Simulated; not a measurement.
# Bilayer ZrHCl as photoemission might map it

Two sheets of ZrHCl, cut from the crystal (space group P3̄m1), with relaxed atoms (a = 3.325 Å in the plane). On the left, the states along lines of the zone; on the right, cuts at fixed wave vector, each scaled to its own maximum. Computed with r²SCAN (a plane-wave cutoff of 500 eV and 12 × 12 × 1 k-points). Zero is the Fermi level.

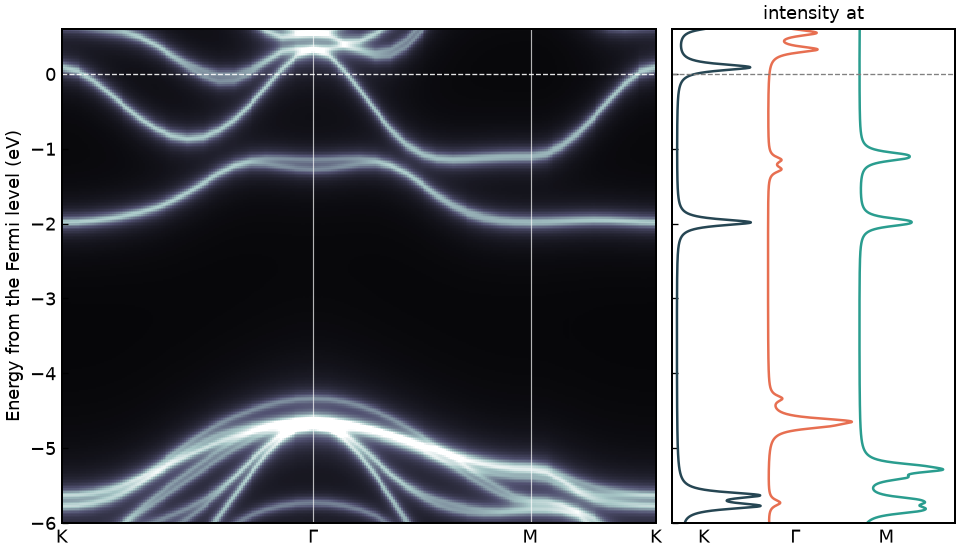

Bands cross the Fermi level on this path, so the sheet is a metal in this calculation. Read downwards, the filled peaks at Γ begin at −1.15, −1.27 and −4.34 eV.

For this picture levels are drawn 100 meV wide (full width at half height), and joined by number between the computed points, so a crossing can look like a narrow gap; bright means much weight. The map holds no matrix elements and no lifetime beyond the drawn width, so a measured spectrum would differ in brightness. Photoemission itself sees only the part below zero. Whether ZrHCl takes this crystal structure at room conditions isn't tested here. The run leaves spins out, which could split the bands at the Fermi level. Spin–orbit coupling is left out.

Run time: 19 s on 4 threads of Intel Xeon Platinum 8488C (Sapphire Rapids), shared host (SCF, states at listed k-points, fields at the nuclei and DOS, r2SCAN, ZrHCl, 12 atoms, k-mesh 12×12×1, cutoff 500 eV).
